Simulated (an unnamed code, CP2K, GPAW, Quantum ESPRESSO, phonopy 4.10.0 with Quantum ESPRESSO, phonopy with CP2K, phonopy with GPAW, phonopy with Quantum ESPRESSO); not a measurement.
# BN (P6_3/mmc): frozen phonons in the unit cell

Is this structure of BN (P6_3/mmc) stable at the zone centre, and do the programs agree?

Main program and level: Quantum ESPRESSO 7.5; DFT LDA, scalar-relativistic, plane waves, JTH PAW pseudopotentials (first level).

The database entry behind the starting cell differs from later determinations by our own check (about 0.3 % short, minor phase), so it need not match the best structure at ambient conditions.

### 1. The structure

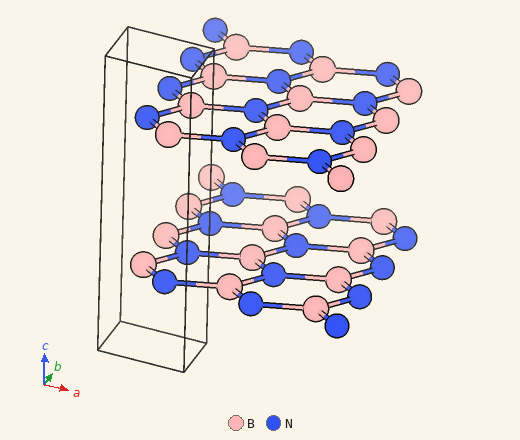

Start, viewed slightly off an axis; boron pink, nitrogen blue. 3×4×1 cells are drawn.

### 2. A first look

A cheap run with smearing and empty bands tells whether the crystal has a gap, which sets the smearing width and the k meshes later on.

This step: DFT LDA, scalar-relativistic, plane waves, PAW; PAW set soft_1 (unnamed code).

File input.yaml:

```yaml
crystal:
  lattice:
    - [2.49824, 0.0, 0.0]
    - [-1.24912, 2.1635393048, 0.0]
    - [0.0, 0.0, 6.6357]
  atoms:
    - { symbol: B, position: [0.3333333333, 0.6666666667, 0.25] }
    - { symbol: B, position: [0.6666666667, 0.3333333333, 0.75] }
    - { symbol: "N", position: [0.3333333333, 0.6666666667, 0.75] }
    - { symbol: "N", position: [0.6666666667, 0.3333333333, 0.25] }
kpoints:
  mp_grid: { grid: [9, 9, 4] }
hamiltonian:
  xc: lda
  pseudopotentials: { kind: paw, paw: { folder: soft_1 }, xc_functional: pbe }
scf:
  occupations: { method: gaussian, width: 0.1 }
output:
  forces: true
  stress: true
  eigenvalues: true
```

Started as:

```
dft run input.yaml --threads 4 --pin off --max-ram 9216MiB --backend cpu --events-out ev --progress --plain --runs-dir out
```

Numbers of over 12 decimals in the logs are rounded to 6 here.

The log of the run:

```text
Engine: dft, aarch64-unknown-linux-gnu
Pseudopotentials: kind: paw
Pseudopotential: B, paw, valence charge 3, recommended cutoff 420 eV (normal), soft_1/B.paw
Pseudopotential: N, paw, valence charge 5, recommended cutoff 420 eV (normal), soft_1/N.paw
Functional definition: SPW92
  exchange = slater_x
  correlation = pw_c
Crystal: 4 atoms, lattice volume = 35.866 Å³
Basis set: ecut = 420 eV, 689 PW (Γ)
Bands: 12, of which v1, the nominal top of the filled ones, is band 8 counted from 1 (7 counted from 0)
Symmetry: 24 space group operations
Space group: P63/mmc (ITA 194), of the structure as read, at distance tolerance 3.3e-5 Å
k-points: 36 of 324
Non-local potential: B, projectors of the file, l = 0: 2, l = 1: 2, l = 2: 1
Non-local potential: N, projectors of the file, l = 0: 2, l = 1: 2, l = 2: 1
PAW form: soft (Blöchl's): semilocal exchange-correlation on the pseudo side does not see the compensation charge
[...]
E_smearing   = -0.000000  (= −TS)
  E_closure    = -0.000000  (closes the sum)
  Σ components = -1052.698071   (vs F -1052.698071, Δ=0.00e0)
--- Forces (eV/Å), atoms counted from 1 ---
  atom   1  B      0.00000000    -0.00000000    -0.00000000
  atom   2  B      0.00000000     0.00000000     0.00000000
  atom   3  N      0.00000000    -0.00000000    -0.00000000
  atom   4  N     -0.00000000     0.00000000     0.00000000
  max |Σ_I F_I| component: 3.70e-17 eV/Å
--- Stress (GPa, compression-positive) ---
       -4.401174       0.000000       0.000000
       -0.000000      -4.401174      -0.000000
        0.000000      -0.000000      -0.545020
  P = ⅓ Tr σ = -3.1158 GPa (-31.158 kbar)
--- Band table (eV; the first three rows and the last of 36) ---
  k-point 0: bands = [... 4 lower, 3.1713, 3.1713, 3.2091, 3.2091, 9.4481, 14.5574, 16.0121, 16.0121]
  k-point 1: bands = [... 4 lower, 3.1769, 3.1769, 3.2032, 3.2032, 10.1682, 13.6876, 16.0304, 16.0304]
  k-point 2: bands = [... 4 lower, 3.1898, 3.1898, 3.1898, 3.1898, 11.8710, 11.8710, 16.0747, 16.0747]
  k-point 35: bands = [... 4 lower, -2.5586, -2.5586, 4.4980, 4.4980, 9.0165, 9.0165, 16.1330, 16.1330]
[key lines of the parts left out:]
SCF converged after 8 iterations
Free energy (F): -1052.698071 eV
Fermi energy:    6.610431 eV
```

It took 0.86 s on 4 threads of Arm Neoverse V2, shared host; peak memory 0.26 GiB; 1.6 s of CPU time.

Worked out from the results:

| Property | Result |
| --- | --- |
| pressure | -3.116 GPa |
| gap on the k-mesh | 4.226 eV |
| volume per atom | 8.967 Å³ |

A gap of 4.2 eV opens on this mesh, so the crystal is taken as an insulator; the start stands at -3.1 GPa.

### 3. The level's own cell, Quantum ESPRESSO LDA

A level has its own equilibrium cell, which is sought here; levels that aren't relaxed below take the first one's cell. Plane waves with JTH PAW potentials: the basis doesn't move with the atoms and converges with the cutoff.

This step: DFT LDA, scalar-relativistic, plane waves, JTH PAW pseudopotentials (Quantum ESPRESSO 7.5).

File relax.py:

```python
import os
import numpy as np
from ase.io import read, write
from ase.calculators.espresso import Espresso, EspressoProfile
from ase.constraints import FixSymmetry
from ase.optimize import BFGS
from ase.filters import FrechetCellFilter

def calculator(label):
    return Espresso(profile=EspressoProfile(command='mpirun -n 4 pw.x -nk 4', pseudo_dir=os.path.abspath('pseudo')), directory=label,
                    pseudopotentials={'B': 'B.upf', 'N': 'N.upf'}, kpts=(9, 9, 4),
                    input_data=dict(ecutwfc=68.0, ecutrho=340.0, occupations='smearing', smearing='gaussian', degauss=0.002, conv_thr=1e-10,
                                    mixing_beta=0.7, electron_maxstep=200, tprnfor=True, tstress=True))

atoms = read('POSCAR')
atoms.set_constraint(FixSymmetry(atoms, symprec=1e-3))
atoms.calc = calculator('relax')
opt = BFGS(FrechetCellFilter(atoms), trajectory='relax.traj')
if not opt.run(fmax=0.002, steps=80):
    raise RuntimeError('relaxation not converged')
print('cell', atoms.cell.cellpar().round(4), 'volume per atom', round(atoms.get_volume() / len(atoms), 4))
```

File POSCAR:

```
B  N 
 1.0000000000000000
     2.4982400000000000    0.0000000000000000    0.0000000000000000
    -1.2491200000000000    2.1635393048000000    0.0000000000000000
     0.0000000000000000    0.0000000000000000    6.6356999999999999
 B   N  
   2   2
Direct
  0.3333333332999999  0.6666666666999999  0.2500000000000000
  0.6666666667000001  0.3333333333000000  0.7500000000000000
  0.3333333332999999  0.6666666666999999  0.7500000000000000
  0.6666666667000001  0.3333333333000000  0.2500000000000000
```

Started as:

```
python relax.py
```

The log of the run:

```text
[clock times left out]
Step          Energy          fmax
BFGS:    0    -1050.686877        0.264212
BFGS:    1    -1050.688549        0.206703
BFGS:    2    -1050.690940        0.043725
BFGS:    3    -1050.690965        0.043549
BFGS:    4    -1050.692071        0.065198
BFGS:    5    -1050.691996        0.037749
BFGS:    6    -1050.691933        0.002397
BFGS:    7    -1050.691940        0.000024
cell [  2.4877   2.4877   6.4314  90.      90.     120.    ] volume per atom 8.6171
```

Relaxation path:

| step | energy less that of the first step (eV) | volume (Å³) |
| --- | --- | --- |
| 1 | 0.0000 | 35.87 |
| 2 | -0.0017 | 35.79 |
| 3 | -0.0041 | 35.52 |
| 4 | -0.0041 | 35.52 |
| 5 | -0.0052 | 34.82 |
| 6 | -0.0051 | 34.56 |
| 7 | -0.0051 | 34.46 |
| 8 | -0.0051 | 34.47 |

| conventional cell, symmetrised | before | after | change |
| --- | --- | --- | --- |
| a (Å) | 2.498 | 2.488 | -0.4 % |
| b (Å) | 2.498 | 2.488 | -0.4 % |
| c (Å) | 6.636 | 6.431 | -3.1 % |
| volume (Å³/atom) | 8.97 | 8.62 | -3.9 % |

The relaxed structure:

```
B N
1.0
     2.48767    0.00000    0.00000
    -1.24384    2.15439    0.00000
     0.00000    0.00000    6.43135
B N
2 2
Cartesian
  0.0000 1.4363 1.6078
  1.2438 0.7181 4.8235
  0.0000 1.4363 4.8235
  1.2438 0.7181 1.6078
```

Worked out from the results:

* volume per atom: 8.617 Å³

The cutoff is raised for this step, since the stress converges more slowly than the forces and a low one would shrink the cell.

### 4. Forces on displaced atoms, Quantum ESPRESSO LDA (own cell)

At the zone centre all cells move alike, so single atoms of the unit cell are moved, by 0.02 Å along the few directions that symmetry leaves unlike.

File forces.py:

```python
import os
import numpy as np
from ase.io import read, write
from ase.calculators.espresso import Espresso, EspressoProfile
from glob import glob

def calculator(label):
    return Espresso(profile=EspressoProfile(command='mpirun -n 4 pw.x -nk 4', pseudo_dir=os.path.abspath('pseudo')), directory=label,
                    pseudopotentials={'B': 'B.upf', 'N': 'N.upf'}, kpts=(9, 9, 4),
                    input_data=dict(ecutwfc=50.0, ecutrho=250.0, occupations='smearing', smearing='gaussian', degauss=0.002, conv_thr=1e-10,
                                    mixing_beta=0.7, electron_maxstep=200, tprnfor=True, tstress=False))

forces = []
for name in sorted(glob('POSCAR-*')):
    atoms = read(name, format='vasp')
    atoms.calc = calculator(name.replace('POSCAR', 'disp'))
    forces.append(atoms.get_forces())
    print(name, 'energy', round(atoms.get_potential_energy(), 6), 'eV  largest force', round(float(abs(forces[-1]).max()), 5), 'eV/A', flush=True)
np.save('forces.npy', np.array(forces))
```

File POSCAR:

```
B  N 
 1.0000000000000000
     2.4876732072089536    0.0000000000000000    0.0000000000000000
    -1.2438366036044768    2.1543881937568634    0.0000000000000000
     0.0000000000000000    0.0000000000000000    6.4313545000000021
 B   N  
   2   2
Direct
  0.3333333333333333  0.6666666666666666  0.2500000000000000
  0.6666666666666666  0.3333333333333333  0.7500000000000000
  0.3333333333333333  0.6666666666666666  0.7500000000000000
  0.6666666666666666  0.3333333333333333  0.2500000000000000
```

File displace.py:

```python
import phonopy
from phonopy.interface.calculator import read_crystal_structure, write_supercells_with_displacements

cell, info = read_crystal_structure('POSCAR', interface_mode='vasp')
ph = phonopy.Phonopy(cell, supercell_matrix=[1, 1, 1], primitive_matrix='P')
ph.generate_displacements(distance=0.02)
write_supercells_with_displacements('vasp', ph.supercell, ph.supercells_with_displacements)
ph.save('phonopy_disp.yaml')
print(len(ph.supercells_with_displacements), 'displaced supercells of', len(ph.supercell), 'atoms')
```

Started as:

```
python displace.py
python forces.py
```

The log of the run:

```text
POSCAR-001 energy -1050.67353 eV  largest force 0.31155 eV/A
POSCAR-002 energy -1050.673489 eV  largest force 0.31213 eV/A
```

The largest force component is 0.31 eV/Å. The forces are taken at 50 Ry, well under the cutoff of the relaxation, so they carry a larger basis error.

### 5. Force constants by phonopy, Quantum ESPRESSO LDA (own cell)

Forces over shifts give the constants, symmetry fills in the rest, and the drift of the forces is removed so that the acoustic modes vanish at Γ.

File phonons.py:

```python
import numpy as np
import phonopy

ph = phonopy.load('phonopy_disp.yaml', produce_fc=False, is_nac=False)
f = np.load('forces.npy')
ph.forces = f - f.mean(axis=1, keepdims=True)
ph.produce_force_constants()
ph.symmetrize_force_constants()
ph.run_qpoints([[0, 0, 0]])
print('THz', np.round(ph.qpoints.frequencies[0], 3))
ph.set_irreps([0, 0, 0], degeneracy_tolerance=0.05)
ph.show_irreps()
```

Started as:

```
python phonons.py
```

The log of the run:

```text
THz [-0.     0.     0.     1.569  1.569  3.632 22.442 24.3   41.59  41.59
 41.59  41.59 ]

-------------------------------
  Irreducible representations
-------------------------------
q-point: [0. 0. 0.]
Point group: 6/mmm
Point group at q-point: 6/mmm

Original rotation matrices:

     1         2         3         4         5         6
 --------  --------  --------  --------  --------  --------
  1  0  0  -1  0  0   1 -1  0  -1  1  0   0 -1  0   0  1  0
  0  1  0   0 -1  0   1  0  0  -1  0  0   1 -1  0  -1  1  0
  0  0  1   0  0 -1   0  0  1   0  0 -1   0  0  1   0  0 -1

     7         8         9        10        11        12
 --------  --------  --------  --------  --------  --------
 -1  0  0   1  0  0  -1  1  0   1 -1  0   0  1  0   0 -1  0
  0 -1  0   0  1  0  -1  0  0   1  0  0  -1  1  0   1 -1  0
  0  0  1   0  0 -1   0  0  1   0  0 -1   0  0  1   0  0 -1

    13        14        15        16        17        18
 --------  --------  --------  --------  --------  --------
  0 -1  0   0  1  0  -1  0  0   1  0  0  -1  1  0   1 -1  0
 -1  0  0   1  0  0  -1  1  0   1 -1  0   0  1  0   0 -1  0
  0  0 -1   0  0  1   0  0 -1   0  0  1   0  0 -1   0  0  1

    19        20        21        22        23        24
 --------  --------  --------  --------  --------  --------
  0  1  0   0 -1  0   1  0  0  -1  0  0   1 -1  0  -1  1  0
  1  0  0  -1  0  0   1 -1  0  -1  1  0   0 -1  0   0  1  0
  0  0 -1   0  0  1   0  0 -1   0  0  1   0  0 -1   0  0  1

Transformation matrix:

 1.000  0.000  0.000
 0.000  1.000  0.000
 0.000  0.000  1.000

Rotation matrices after transformation matrix:

     E         i        C6        S3        C3        S6
 --------  --------  --------  --------  --------  --------
  1  0  0  -1  0  0   1 -1  0  -1  1  0   0 -1  0   0  1  0
  0  1  0   0 -1  0   1  0  0  -1  0  0   1 -1  0  -1  1  0
  0  0  1   0  0 -1   0  0  1   0  0 -1   0  0  1   0  0 -1

    C2        sgh       C3        S6        C6        S3
 --------  --------  --------  --------  --------  --------
 -1  0  0   1  0  0  -1  1  0   1 -1  0   0  1  0   0 -1  0
  0 -1  0   0  1  0  -1  0  0   1  0  0  -1  1  0   1 -1  0
  0  0  1   0  0 -1   0  0  1   0  0 -1   0  0  1   0  0 -1

   C2''       sgv       C2'       sgd      C2''       sgv
 --------  --------  --------  --------  --------  --------
  0 -1  0   0  1  0  -1  0  0   1  0  0  -1  1  0   1 -1  0
 -1  0  0   1  0  0  -1  1  0   1 -1  0   0  1  0   0 -1  0
  0  0 -1   0  0  1   0  0 -1   0  0  1   0  0 -1   0  0  1

    C2'       sgd      C2''       sgv       C2'       sgd
 --------  --------  --------  --------  --------  --------
  0  1  0   0 -1  0   1  0  0  -1  0  0   1 -1  0  -1  1  0
  1  0  0  -1  0  0   1 -1  0  -1  1  0   0 -1  0   0  1  0
  0  0 -1   0  0  1   0  0 -1   0  0  1   0  0 -1   0  0  1

Character table:

  1 (  -0.000): Not found. Try adjusting tolerance value in IRREPS.
    ( 3,   0.0) ( 3, 180.0) ( 2,   0.0) ( 2, 180.0) ( 0,   0.0) ( 0,   0.0)
    ( 1, 180.0) ( 1,   0.0) ( 0,   0.0) ( 0,   0.0) ( 2,   0.0) ( 2, 180.0)
    ( 1, 180.0) ( 1,   0.0) ( 1, 180.0) ( 1,   0.0) ( 1, 180.0) ( 1,   0.0)
    ( 1, 180.0) ( 1,   0.0) ( 1, 180.0) ( 1,   0.0) ( 1, 180.0) ( 1,   0.0)

  4 (   1.569): E2g
    ( 2,   0.0) ( 2,   0.0) ( 1, 180.0) ( 1, 180.0) ( 1, 180.0) ( 1, 180.0)
    ( 2,   0.0) ( 2,   0.0) ( 1, 180.0) ( 1, 180.0) ( 1, 180.0) ( 1, 180.0)
    ( 0,   0.0) ( 0,   0.0) ( 0,   0.0) ( 0,   0.0) ( 0,   0.0) ( 0,   0.0)
    ( 0,   0.0) ( 0,   0.0) ( 0,   0.0) ( 0,   0.0) ( 0,   0.0) ( 0,   0.0)

  6 (   3.632): B1g
    ( 1,   0.0) ( 1,   0.0) ( 1, 180.0) ( 1, 180.0) ( 1,   0.0) ( 1,   0.0)
    ( 1, 180.0) ( 1, 180.0) ( 1,   0.0) ( 1,   0.0) ( 1, 180.0) ( 1, 180.0)
    ( 1, 180.0) ( 1, 180.0) ( 1,   0.0) ( 1,   0.0) ( 1, 180.0) ( 1, 180.0)
    ( 1,   0.0) ( 1,   0.0) ( 1, 180.0) ( 1, 180.0) ( 1,   0.0) ( 1,   0.0)

  7 (  22.442): A2u
    ( 1,   0.0) ( 1, 180.0) ( 1,   0.0) ( 1, 180.0) ( 1,   0.0) ( 1, 180.0)
    ( 1,   0.0) ( 1, 180.0) ( 1,   0.0) ( 1, 180.0) ( 1,   0.0) ( 1, 180.0)
    ( 1, 180.0) ( 1,   0.0) ( 1, 180.0) ( 1,   0.0) ( 1, 180.0) ( 1,   0.0)
    ( 1, 180.0) ( 1,   0.0) ( 1, 180.0) ( 1,   0.0) ( 1, 180.0) ( 1,   0.0)

  8 (  24.300): B1g
    ( 1,   0.0) ( 1,   0.0) ( 1, 180.0) ( 1, 180.0) ( 1,   0.0) ( 1,   0.0)
    ( 1, 180.0) ( 1, 180.0) ( 1,   0.0) ( 1,   0.0) ( 1, 180.0) ( 1, 180.0)
    ( 1, 180.0) ( 1, 180.0) ( 1,   0.0) ( 1,   0.0) ( 1, 180.0) ( 1, 180.0)
    ( 1,   0.0) ( 1,   0.0) ( 1, 180.0) ( 1, 180.0) ( 1,   0.0) ( 1,   0.0)

  9 (  41.590): Not found. Try adjusting tolerance value in IRREPS.
    ( 4,   0.0) ( 0,   0.0) ( 0,   0.0) ( 2, 180.0) ( 2, 180.0) ( 0,   0.0)
    ( 0,   0.0) ( 4,   0.0) ( 2, 180.0) ( 0,   0.0) ( 0,   0.0) ( 2, 180.0)
    ( 0,   0.0) ( 0,   0.0) ( 0,   0.0) ( 0,   0.0) ( 0,   0.0) ( 0,   0.0)
    ( 0,   0.0) ( 0,   0.0) ( 0,   0.0) ( 0,   0.0) ( 0,   0.0) ( 0,   0.0)
```

Numbers from this step:

```
highest optical zone-centre mode (no LO-TO term) : 1387 cm⁻¹
lowest optical zone-centre mode                  : 52.33 cm⁻¹
```

No LO-TO term; unit eigenvectors of the mass-weighted matrix. The modes at Γ (shares of kinetic energy by element, %):

| mode | frequency (cm⁻¹) | B % | N % |
| --- | --- | --- | --- |
| 1 | 0.0 | 44 | 56 |
| 2 | 0.0 | 44 | 56 |
| 3 | 0.0 | 44 | 56 |
| 4 | 52.3 | 44 | 56 |
| 5 | 52.3 | 44 | 56 |
| 6 | 121.2 | 44 | 56 |
| 7 | 748.6 | 56 | 44 |
| 8 | 810.5 | 56 | 44 |
| 9 | 1387.3 | 56 | 44 |
| 10 | 1387.3 | 56 | 44 |
| 11 | 1387.3 | 56 | 44 |
| 12 | 1387.3 | 56 | 44 |

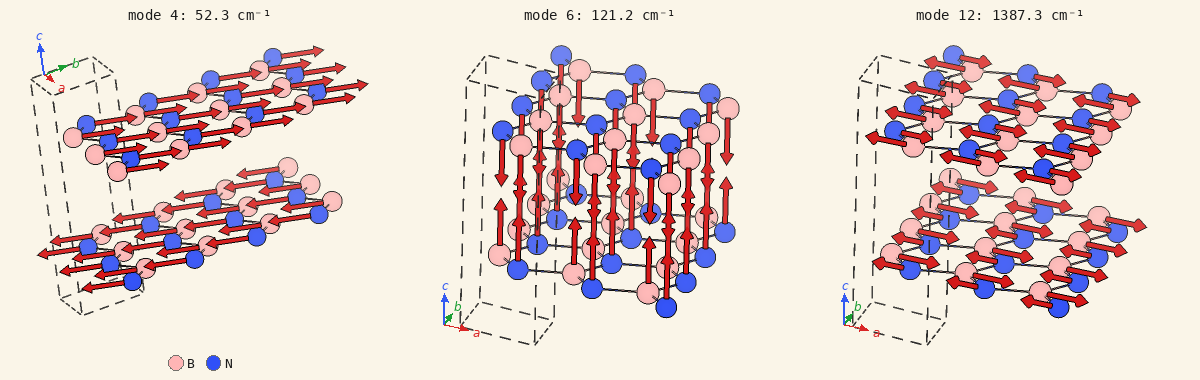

Displacement patterns of modes 4, 6 and 12 at Γ; arrows are exaggerated. 3×4×1 cells are drawn.

The lowest optical mode at Γ lies at 52 cm⁻¹.

### 6. The level's own cell, GPAW LDA

A level has its own equilibrium cell, which is sought here; levels that aren't relaxed below take the first one's cell. Plane waves don't move with the atoms and converge with the cutoff; the PAW setups add fixed atomic parts.

This step: DFT LDA, scalar-relativistic, plane waves, GPAW PAW setups (GPAW 26.7.0).

File relax.py:

```python
import os
import numpy as np
from ase.io import read, write
from gpaw import GPAW, PW, FermiDirac
from ase.constraints import FixSymmetry
from ase.optimize import BFGS
from ase.filters import FrechetCellFilter

def calculator(label):
    return GPAW(mode=PW(850), xc='LDA', kpts={'size': (9, 9, 4), 'gamma': True}, occupations=FermiDirac(0.01),
                convergence={'forces': 1e-4, 'density': 1e-7}, maxiter=200, txt=label + '.txt')

atoms = read('POSCAR')
atoms.set_constraint(FixSymmetry(atoms, symprec=1e-3))
atoms.calc = calculator('relax')
opt = BFGS(FrechetCellFilter(atoms), trajectory='relax.traj')
if not opt.run(fmax=0.002, steps=80):
    raise RuntimeError('relaxation not converged')
print('cell', atoms.cell.cellpar().round(4), 'volume per atom', round(atoms.get_volume() / len(atoms), 4))
```

POSCAR is that of step 4.

Started as:

```
mpirun -n 4 gpaw python relax.py
```

The log of the run:

```text
[clock times left out]
Step          Energy          fmax
BFGS:    0      -38.746245        0.023399
BFGS:    1      -38.746255        0.018194
BFGS:    2      -38.746354        0.015260
BFGS:    3      -38.746334        0.015141
BFGS:    4      -38.746204        0.024565
BFGS:    5      -38.745982        0.026826
BFGS:    6      -38.745602        0.014771
BFGS:    7      -38.745534        0.003506
BFGS:    8      -38.745551        0.000112
cell [  2.4887   2.4887   6.3741  90.      90.     120.    ] volume per atom 8.5472
cell [  2.4887   2.4887   6.3741  90.      90.     120.    ] volume per atom 8.5472
cell [  2.4887   2.4887   6.3741  90.      90.     120.    ] volume per atom 8.5472
cell [  2.4887   2.4887   6.3741  90.      90.     120.    ] volume per atom 8.5472
```

Step by step:

| step | energy less that of the first step (eV) | volume (Å³) |
| --- | --- | --- |
| 1 | 0.0000 | 34.47 |
| 2 | 0.0000 | 34.47 |
| 3 | -0.0001 | 34.49 |
| 4 | -0.0001 | 34.49 |
| 5 | 0.0000 | 34.41 |
| 6 | 0.0003 | 34.32 |
| 7 | 0.0006 | 34.21 |
| 8 | 0.0007 | 34.19 |
| 9 | 0.0007 | 34.19 |

| conventional cell, symmetrised | before | after | change |
| --- | --- | --- | --- |
| a (Å) | 2.488 | 2.489 | +0.0 % |
| b (Å) | 2.488 | 2.489 | +0.0 % |
| c (Å) | 6.431 | 6.374 | -0.9 % |
| volume (Å³/atom) | 8.62 | 8.55 | -0.8 % |

The relaxed structure:

```cif
data_structure
_symmetry_space_group_name_H-M 'P 1'
_symmetry_Int_Tables_number 1
_cell_length_a 2.4887
_cell_length_b 2.4887
_cell_length_c 6.3741
_cell_angle_alpha 90.000
_cell_angle_beta 90.000
_cell_angle_gamma 120.000
_cell_volume 34.19
loop_
_atom_site_label
_atom_site_type_symbol
_atom_site_fract_x
_atom_site_fract_y
_atom_site_fract_z
_atom_site_occupancy
B1 B 0.33333 0.66667 0.25000 1
B2 B 0.66667 0.33333 0.75000 1
N3 N 0.33333 0.66667 0.75000 1
N4 N 0.66667 0.33333 0.25000 1
```

Worked out from the results:

```yaml
volume_per_atom: 8.547 Å³
```

Its volume is 0.8 % below that of the first level. The cutoff is raised for this step, since the stress converges more slowly than the forces and a low one would shrink the cell.

### 7. Forces on displaced atoms, GPAW LDA (own cell)

File forces.py:

```python
import os
import numpy as np
from ase.io import read, write
from gpaw import GPAW, PW, FermiDirac
from glob import glob
from ase.parallel import parprint, world

def calculator(label):
    return GPAW(mode=PW(650), xc='LDA', kpts={'size': (9, 9, 4), 'gamma': True}, occupations=FermiDirac(0.01),
                convergence={'forces': 1e-4, 'density': 1e-7}, maxiter=200, txt=label + '.txt')

forces = []
for name in sorted(glob('POSCAR-*')):
    atoms = read(name, format='vasp')
    atoms.calc = calculator(name.replace('POSCAR', 'disp'))
    forces.append(atoms.get_forces())
    parprint(name, 'energy', round(atoms.get_potential_energy(), 6), 'eV  largest force', round(float(abs(forces[-1]).max()), 5), 'eV/A', flush=True)
if world.rank == 0:
    np.save('forces.npy', np.array(forces))
```

File POSCAR:

```
B  N 
 1.0000000000000000
     2.4886675135257530    0.0000000000000000    0.0000000000000000
    -1.2443337317628760    2.1552493027201116    0.0000000000000000
     0.0000000000000000    0.0000000000000000    6.3740980000000018
 B   N  
   2   2
Direct
  0.3333333333333333  0.6666666666666666  0.2500000000000000
  0.6666666666666666  0.3333333333333333  0.7499999999999999
  0.3333333333333333  0.6666666666666666  0.7499999999999999
  0.6666666666666666  0.3333333333333333  0.2500000000000000
```

displace.py is that of step 4.

Started as:

```
python displace.py
mpirun -n 4 gpaw python forces.py
```

The log of the run:

```text
POSCAR-001 energy -38.533732 eV  largest force 0.31383 eV/A
POSCAR-002 energy -38.533691 eV  largest force 0.31457 eV/A
```

Numbers from this step:

```yaml
net_force_left_over_by_displaced_cell: 5.00e-5, 1.60e-4 eV/Å
```

The largest force component is 0.31 eV/Å. The forces are taken at 650 eV, well under the cutoff of the relaxation, so they carry a larger basis error.

[end of part 1 of 3]

[Host names and launcher messages were left out of these logs when they were recorded.]

[Logs are printed without paths, hosts, clocks, repeated set-up lines and the standing remarks that a program may print on its own settings, such as how far it seeks lower states.]

[Hosts, paths, dates, database ids (printed as entryN), source tags and the programs' standing remarks are cut or masked in the printed files.]
